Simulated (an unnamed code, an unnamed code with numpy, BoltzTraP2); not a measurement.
# AlN: polar coupling, polarons and model mobilities

Estimate the carrier mobilities of AlN from masses, dielectric constants, phonons and deformation potentials.

Program: the unnamed code. Level of theory: DFT LDA, scalar-relativistic, plane waves, PAW. Results are calculated unless marked as measured.

The experiments to compare with:

For AlN, wurtzite (20 um thick crystal grown on sapphire by vapor phase epitaxy, 300 K), “Bond-bending modes and stability of tetrahedral semiconductors under high pressure: a puzzle of AlN” (2003, arxiv:cond-mat/0301045) gives, by Raman, backscattering, 514.5 nm: Raman mode (E2(low), bond-bending E2^1) 249 cm⁻¹; Raman mode (A1(TO)) 610 cm⁻¹; Raman mode (E2(high), E2^2) 657 cm⁻¹; Raman mode (E1(TO)) 669 cm⁻¹.

The database entry behind the starting cell differs from later determinations by our own check (inner coordinate u about 0.002 short), so it need not match the best structure at ambient conditions.

## Step 1: Starting point

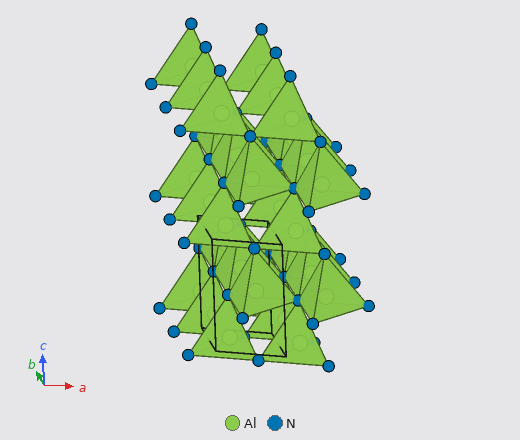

The starting structure, seen slightly off an axis (aluminium green, nitrogen blue). 2×3×2 cells are drawn. Some periodic images of atoms are drawn too.

As a file:

```cif
data_structure
_symmetry_space_group_name_H-M 'P 1'
_symmetry_Int_Tables_number 1
_cell_length_a 3.1130
_cell_length_b 3.1130
_cell_length_c 4.9810
_cell_angle_alpha 90.000
_cell_angle_beta 90.000
_cell_angle_gamma 120.000
_cell_volume 41.80
loop_
_atom_site_label
_atom_site_type_symbol
_atom_site_fract_x
_atom_site_fract_y
_atom_site_fract_z
_atom_site_occupancy
Al1 Al 0.33333 0.66667 0.00000 1
Al2 Al 0.66667 0.33333 0.50000 1
N3 N 0.33333 0.66667 0.38000 1
N4 N 0.66667 0.33333 0.88000 1
```

## Step 2: The cell as tabulated

The cell keeps its given size, so that the results do not carry the functional's error in volume. The ions relax in it.

The input, input.yaml:

```yaml
crystal:
  lattice:
    - [3.113, 0.0, 0.0]
    - [-1.5565, 2.695937, 0.0]
    - [0.0, 0.0, 4.981]
  atoms:
    - { symbol: Al, position: [0.333333, 0.666667, 0.0] }
    - { symbol: Al, position: [0.666667, 0.333333, 0.5] }
    - { symbol: "N", position: [0.333333, 0.666667, 0.38] }
    - { symbol: "N", position: [0.666667, 0.333333, 0.88] }
kpoints:
  mp_grid: { grid: [9, 9, 6] }
hamiltonian:
  xc: lda
scf:
  occupations: { method: gaussian, width: 0.02 }
output:
  forces: true
  stress: true
  eigenvalues: true
  populations: true
  write_density: true
  write_potential: true
  elf: true
  volumetric_format: npy
relax:
  adjacent_minimum: "off"
  f_tol: 0.001
  max_steps: 60
```

On the command line:

```bash
$ dft run input.yaml --threads 4 --pin off --max-ram 9216MiB --backend cpu --events-out ev --progress --plain --runs-dir out
```

Numbers of over 12 decimals in the logs are rounded to 6 here.

The log of the run:

```text
[...]
atoms:
    - { symbol: Al, position: [0.333333, 0.666667, -0.000933049] }
    - { symbol: Al, position: [0.666667, 0.333333, 0.499067] }
    - { symbol: N, position: [0.333333, 0.666667, 0.380933] }
    - { symbol: N, position: [0.666667, 0.333333, 0.880933] }
--- Löwdin populations: 4 sites ---
  site symbol       q [e]
     0     Al      1.9326
     1     Al      1.9326
     2      N      6.0035
     3      N      6.0035
  spilling = 0.007985 (of n_electrons = 16.000000)
[key lines of the parts left out:]
SCF converged after 7 iterations
Free energy (F): -1779.699798 eV
Fermi energy:    8.957650 eV
P = ⅓ Tr σ = -4.6895 GPa (-46.895 kbar)
```

Elapsed: 2.6 s, on 4 threads of Intel Xeon Platinum 8488C (Sapphire Rapids), shared host; peak memory 0.4 GiB; 8.6 s of CPU time.

Step by step:

```csv
step,energy less that of the first step (eV),largest force component (eV/Å)
1,0.0000,0.1166
2,-0.0005,0.0864
3,-0.0011,0.0020
4,-0.0011,0.0020
5,-0.0011,0.0000
```

Forces are held to the 12 operations that the run works with; a distortion that breaks them can't arise in this run.

Numbers from this step:

```
free energy                         : -1779.6998 eV
pressure                            : -4.690 GPa
energy per atom                     : -444.9249 eV
volume per atom                     : 10.45 Å³
VBM k                               : 0, 0, 0
CBM k                               : 0, 0, 0
gap on the ground-state mesh        : 4.211 eV
direct gap on the ground-state mesh : 4.211 eV
```

The relaxation ends 0.3 meV an atom lower, with a largest force component of 2.2e-5 eV/Å.

## Step 3: Curvature at the band edges

The curvature is taken from levels at small steps around each extremum, in 13 directions and at two step lengths.

The input, input.yaml:

```yaml
crystal:
  lattice:
    - [3.1129999527, 0.0, 0.0]
    - [-1.5564999763, 2.695937041, 0.0]
    - [0.0, 0.0, 4.981]
  atoms:
    - { symbol: Al, position: [0.3333333333, 0.6666666667, -0.0009330494] }
    - { symbol: Al, position: [0.6666666667, 0.3333333333, 0.4990669506] }
    - { symbol: "N", position: [0.3333333333, 0.6666666667, 0.3809330494] }
    - { symbol: "N", position: [0.6666666667, 0.3333333333, 0.8809330494] }
kpoints:
  mp_grid: { grid: [9, 9, 6] }
hamiltonian:
  xc: lda
scf:
  occupations: { method: gaussian, width: 0.01 }
  n_extra_bands: 10
output:
  eigenvalues: true
  eigenstates:
    kpoints:
      - [0.0, 0.0, 0.0]
      - [0.003963595, -0.001981797, 0.0]
      - [0.0, 0.003432574, 0.0]
      - [0.0, 0.0, 0.006342006]
      - [0.002802685, 0.001025854, 0.0]
      - [0.002802685, -0.003828538, 0.0]
      - [0.002802685, -0.001401342, 0.004484476]
      - [0.002802685, -0.001401342, -0.004484476]
      [... 204 more points cut here ...]
checkpoint:
  read: start.run
  write: ck
  compress: false
  write_wavefunctions: false
  write_every: 100000
```

The log of the run:

```text
[...]
Crystal: 4 atoms, lattice volume = 41.803 Å³
Basis set: ecut = 420 eV, 809 PW (Γ)
Bands: 18, of which v1, the nominal top of the filled ones, is band 8 counted from 1 (7 counted from 0)
Symmetry: 12 space group operations
[...]
k-points: 48 of 486 (time reversal used)
[...]
--- Band table (eV; the first three rows and the last of 48) ---
  k-point 0: bands = [... 4 lower, 5.9764, 6.6310, 6.6310, 6.8522, 11.0631, 13.3840, 17.3212, 17.7949, ... 6 higher]
  k-point 1: bands = [... 4 lower, 6.0183, 6.2543, 6.5844, 6.5844, 11.5458, 13.4571, 17.1440, 17.7652, ... 6 higher]
  k-point 2: bands = [... 4 lower, 6.1328, 6.1328, 6.4597, 6.4597, 12.4764, 13.5409, 16.8516, 17.8059, ... 6 higher]
  k-point 47: bands = [... 4 lower, 2.9548, 2.9548, 6.0510, 6.0510, 14.1383, 14.1383, 14.5513, 14.5513, ... 6 higher]
[key lines of the parts left out:]
SCF converged after 6 iterations
Free energy (F): -1779.699798 eV
Fermi energy:    8.957650 eV
```

It took 2.2 s on 4 threads; peak memory 0.39 GiB; 7.9 s of CPU time.

Numbers from this step:

| Item | Value |
| --- | --- |
| gap | 4.211 eV |
| least direct gap at the extrema | 4.211 eV |

Principal masses from central differences at 0.008 and 0.03 1/Å; none where several bands meet, where no mass tensor could be fitted or where the gap at the point is too small for a parabola. Band extrema:

```csv
band,point,k1,k2,k3,valleys in the zone,degeneracy,E - E_VBM (eV),direct gap there (eV),m1 (m_e),m2 (m_e),m3 (m_e),DOS mass of one valley (m_e),conductivity mass (m_e),non-parabolicity (1/eV)
conduction,Γ,0,0,0,1,1,4.211,4.211,0.299,0.31,0.31,0.306,0.306,-
conduction,"(0,-0.5,0.34)",0,-0.5,0.3353,6,1,4.849,5.936,0.4,0.441,0.816,0.524,0.501,-
conduction,K,0.3333,0.3333,0,2,1,4.916,7.321,0.394,0.641,0.642,0.545,0.53,-
valence,Γ,0,0,0,1,1,0,4.211,0.233,2.44,2.44,1.12,0.588,-
```

The refined gap is 4.211 eV, within a few meV of the value on the ground-state mesh.

## Step 4: Zone-centre phonons and dielectric response

Polar scattering is set by the two dielectric constants and the longitudinal optical modes, which linear response at the zone centre gives.

input.yaml, the sections that differ from step 3:

```yaml
scf:
  occupations: { method: fixed }
output:
  eigenvalues: true
phonons:
  method: dfpt
  dielectric: true
  rigid_motions: translations
# crystal, kpoints, hamiltonian: as in step 3
# checkpoint: removed
```

The log of the run:

```text
[...]
Crystal: 4 atoms, lattice volume = 41.803 Å³
Basis set: ecut = 420 eV, 809 PW (Γ), exchange–correlation on 48×48×72 points (8 copies of the dense FFT grid, shifted against one another)
Bands: 12, of which v1, the nominal top of the filled ones, is band 8 counted from 1 (7 counted from 0)
[... 1 set-up line as in the run before ...]
k-points: 140 of 486 (irreducible under 2 space group operations, time reversal used)
[...]
optical modes at Γ + LO–TO along q̂ = [1.0000, 0.0000, 0.0000]:
      ω (cm⁻¹)  modes    IR ((D/Å)²/amu)
[...]
optical modes at Γ + LO–TO along q̂ = [0.0000, 1.0000, 0.0000]:
      ω (cm⁻¹)  modes    IR ((D/Å)²/amu)
[...]
optical modes at Γ + LO–TO along q̂ = [0.0000, 0.0000, 1.0000]:
      ω (cm⁻¹)  modes    IR ((D/Å)²/amu)
[...]
641.14      2             0.0000
        654.92      2            64.0528
        711.44      1             0.0000
        869.82      1            36.1600
[key lines of the parts left out:]
SCF converged after 7 iterations
Free energy (F): -1779.699799 eV
Fermi energy:    6.852247 eV
```

Run time: 17 s. Hardware: 4 threads; peak memory 0.64 GiB.

Numbers from this step:

```
point group : 6mm
```

ε∞:

```
4.44 0.00 0.00
0.00 4.44 0.00
0.00 0.00 4.66
```

ε₀ (ions relaxed, fixed cell):

```
8.25 0.00 0.00
0.00 8.25 0.00
0.00 0.00 9.78
```

Born charge (rows field, columns displacement) (e), principal values of the symmetric part by kind of site:

```csv
atom,atoms with these values,low,middle,high,mean
Al1,2,2.53,2.53,2.69,2.58
N3,2,-2.69,-2.53,-2.53,-2.58
```

In full for N3:

```
-2.53  0.00  0.00
 0.00 -2.53  0.00
 0.00  0.00 -2.69
```

Transverse modes. Lines of the infrared spectrum (strongest = 100):

```csv
position (cm⁻¹),label,"IR intensity ((D/A)^2/amu), degenerate modes summed, relative"
240,E2,0.0
541,B1,0.0
600,A1,56
641,E2,0.0
655,E1,100
711,B1,0.0
```

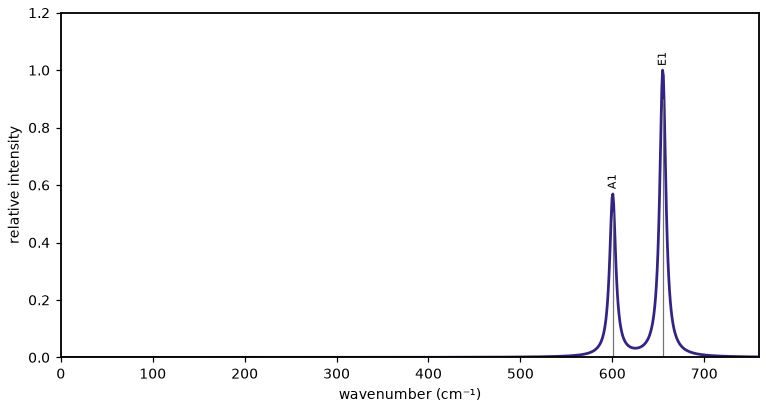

The infrared spectrum, broadened with Lorentzians of width 8 cm⁻¹; bars mark the lines.

No LO-TO term; unit eigenvectors of the mass-weighted matrix. The modes at Γ (shares of kinetic energy by element, %):

```csv
mode,frequency (cm⁻¹),symmetry,Al %,N %
1,0.0,-,66,34
2,0.0,-,66,34
3,0.0,-,66,34
4,240.1,E2,71,29
5,240.1,E2,71,29
6,540.9,B1,100,0
7,600.4,A1,34,66
8,641.1,E2,29,71
9,641.1,E2,29,71
10,654.9,E1,34,66
11,654.9,E1,34,66
12,711.4,B1,0,100
```

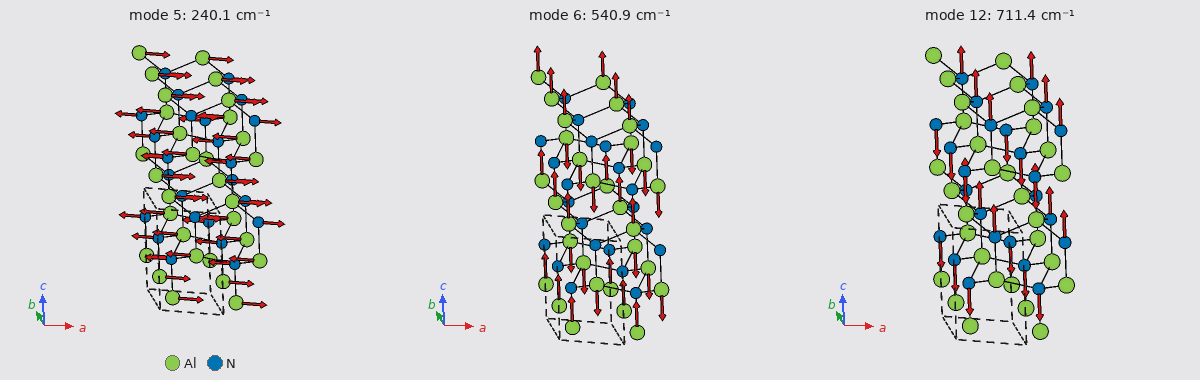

Displacement patterns of modes 5, 6 and 12 at Γ; arrows are exaggerated. 2×3×2 cells are drawn. Some periodic images of atoms are drawn too.

The ions raise the dielectric constant from 4.51 to 8.76, as means over the axes. At Γ itself the modes leave out the LO-TO term; with it the longitudinal polar modes lie above their transverse partners.

## Step 5: Models fed with these numbers

The masses and dielectric data now enter closed formulas: Feynman's polaron for polar coupling.

This step: DFT LDA, scalar-relativistic, plane waves, PAW (unnamed code with numpy post-processing).

This step gave:

```
electron hydrogenic level          : 54.3 meV, effective-mass donor or acceptor, conductivity mass and static constant
electron bohr radius               : 15.1 Å
hole hydrogenic level              : 104 meV, effective-mass donor or acceptor, conductivity mass and static constant
hole bohr radius                   : 7.89 Å
Fröhlich estimate of the gap shift : -211.6 meV, zero-point, weak-coupling estimate
Wannier exciton binding            : 135, 35.7 meV, with eps_inf and with eps_static
```

Isotropic Froehlich model, one effective LO mode; binding, v, w, mass and radius near 0 K, while the mobility takes v and w at 300 K. Polarons, by row:

```csv
carrier,Froehlich alpha,alpha hw (meV),Feynman binding energy (meV),v,w,model mass v²/w² (band masses),radius (Å),Hellwarth mobility at 300 K (cm²/Vs)
electron,0.662,72.6,73.6,3.02,2.86,1.11,33.4,477
hole,1.26,139,142,3.09,2.78,1.24,12.5,114
```

Polar modes alone. Table of electron mobility, Hellwarth polaron by temperature:

```csv
temperature (K),"electron mobility, Hellwarth polaron (cm²/Vs)"
100,8.7e5
150,18100
200,2820
300,477
400,206
500,126
700,73.1
```

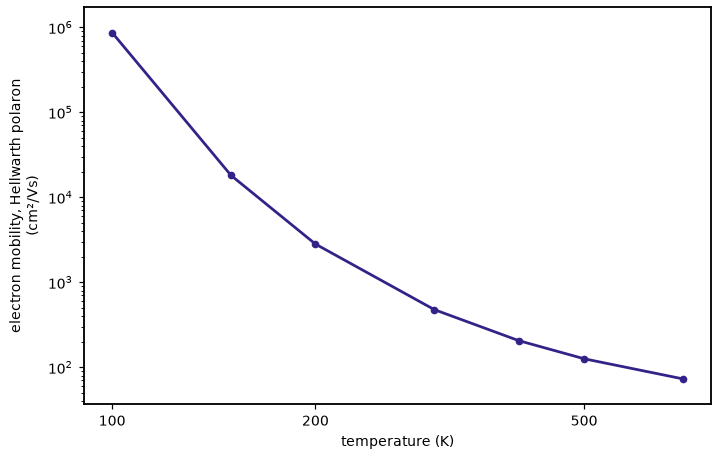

Electron mobility, Hellwarth polaron against temperature.

Polar modes alone. The hole mobility, Hellwarth polaron by temperature:

```csv
temperature (K),"hole mobility, Hellwarth polaron (cm²/Vs)"
100,2.1e5
150,4360
200,677
300,114
400,49.2
500,30.2
700,17.6
```

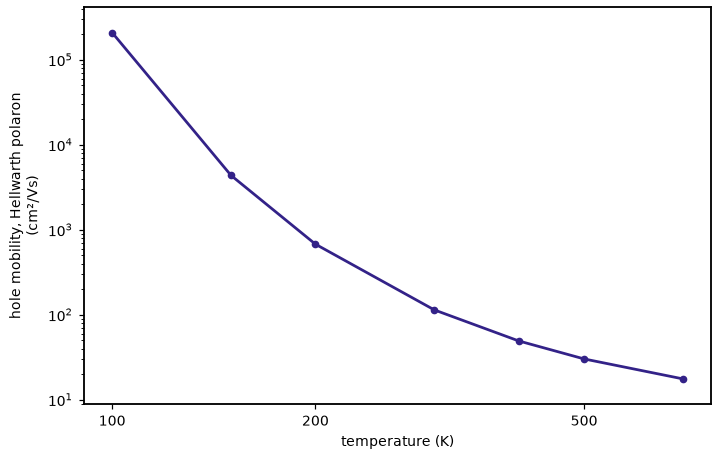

Hole mobility, Hellwarth polaron against temperature.

Formulas: α = (e²/4πε₀ħ)(1/ε∞ − 1/ε₀)√(m/2ħω) with the density-of-states mass of one valley; Feynman's variational v and w at temperature (Ōsaka), with Hellwarth's mobility on the conductivity mass; acoustic rate ∝ D² kT g(E)/C; Brooks–Herring impurities; elastic rates added at each energy, and the polar term solved with its in-scattering on Rode's ladder of energies E ± ħω; hydrogenic level 13.6 eV · m/ε₀² on the conductivity mass.

The models took:

| Quantity | Value |
| --- | --- |
| masses from | DFT LDA, scalar-relativistic, plane waves, PAW  |
| coupling from | DFT LDA, scalar-relativistic, plane waves, PAW  |
| ε∞ | 4.513  |
| ε static | 8.759  |
| LO energy | 109.7 meV, effective (Hellwarth-Biaggio B) |
| electron DOS mass | 0.306 m_e, one valley and band |
| electron conductivity mass | 0.306 m_e |
| electron valleys or bands | 1  |
| hole DOS mass | 1.12 m_e, one valley and band |
| hole conductivity mass | 0.588 m_e |
| hole valleys or bands | 1  |

## Step 6: Summary of results

| Item | Value |
| --- | --- |
| electron polaron | α = 0.662, binding 73.6 meV, Hellwarth mobility (polar modes) 477 cm²/Vs at 300 K |
| hole polaron | α = 1.26, binding 142 meV, Hellwarth mobility (polar modes) 114 cm²/Vs at 300 K |
| electron hydrogenic level | 54.3 meV, effective-mass donor or acceptor, conductivity mass and static constant |
| electron bohr radius | 15.1 Å |
| hole hydrogenic level | 104 meV, effective-mass donor or acceptor, conductivity mass and static constant |
| hole bohr radius | 7.89 Å |
| Fröhlich estimate of the gap shift | -211.6 meV, zero-point, weak-coupling estimate |
| Wannier exciton binding | 135, 35.7 meV, with eps_inf and with eps_static |

In words: The electron couples weakly to the polar modes (α under 1), and a band picture holds. The hole couples with intermediate strength, and forms a large polaron of raised mass. No relaxation-time mobility is given for the electron: no elastic constants were obtained for the acoustic part. No relaxation-time mobility is given for the hole: no elastic constants were obtained for the acoustic part. The continuum model cannot tell whether a carrier traps itself on a few atoms, as holes do in many halides and oxides. The masses differ strongly by direction, which one averaged mobility hides. These are closed-form models on parabolic, isotropic bands, good for trends. They leave out intervalley, optical deformation and piezoelectric scattering, so where polar coupling is weak the mobilities can be several times too high, for holes up to ten times. Semilocal functionals usually give gaps that are too small, and light masses that are too light along with them. The cell is held at the given size, where this functional leaves a pressure of -4.7 GPa; gaps, masses and elastic constants belong to that cell. Heavy hole masses rest on level differences of a few meV, which the changing plane-wave count disturbs at this cutoff; they can be off by a quarter.

Computed beside measured:

| quantity | measured | LDA |
| --- | --- | --- |
| Raman mode, E2(low), bond-bending E2^1 (cm⁻¹) | 249 | 240 (-3.6 %) |
| Raman mode, A1(TO) (cm⁻¹) | 610 | 600 (-1.6 %) |
| Raman mode, E2(high), E2^2 (cm⁻¹) | 657 | 641 (-2.4 %) |
| Raman mode, E1(TO) (cm⁻¹) | 669 | 655 (-2.1 %) |

Measured values from arxiv:cond-mat/0301045 (2003).

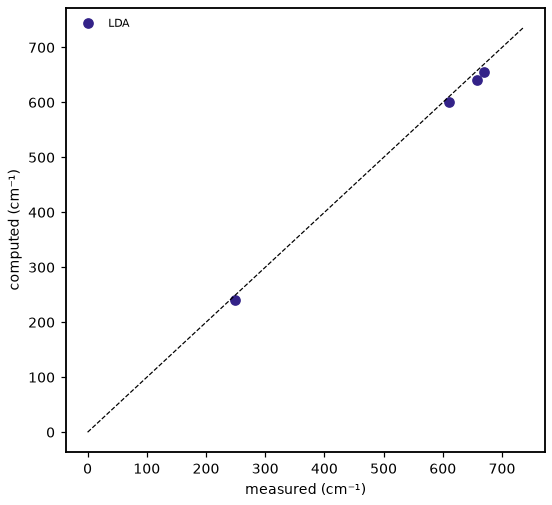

Computed against measured frequencies; the dashed line marks agreement.

Verdict: Measured modes were matched to the nearest mode of that symmetry; at LDA, 4 of them have a partner, and the computed frequencies miss them by 2.4 % on average (mean signed -2.4 %), which is good agreement. The grades are ours: good and fair within 3 and 7 % for the Raman mode. Zero-point motion and thermal motion (measured at up to 300 K) are not in the computed Raman mode.

[Launcher and loader lines and one remark on files are left out of these logs.]

[Logs are printed without paths, hosts, clocks, repeated set-up lines and the standing remarks that a program may print on its own settings, such as how far it seeks lower states.]

[Hosts, paths, dates, database ids (printed as entryN), source tags and the programs' standing remarks are cut or masked in the printed files.]
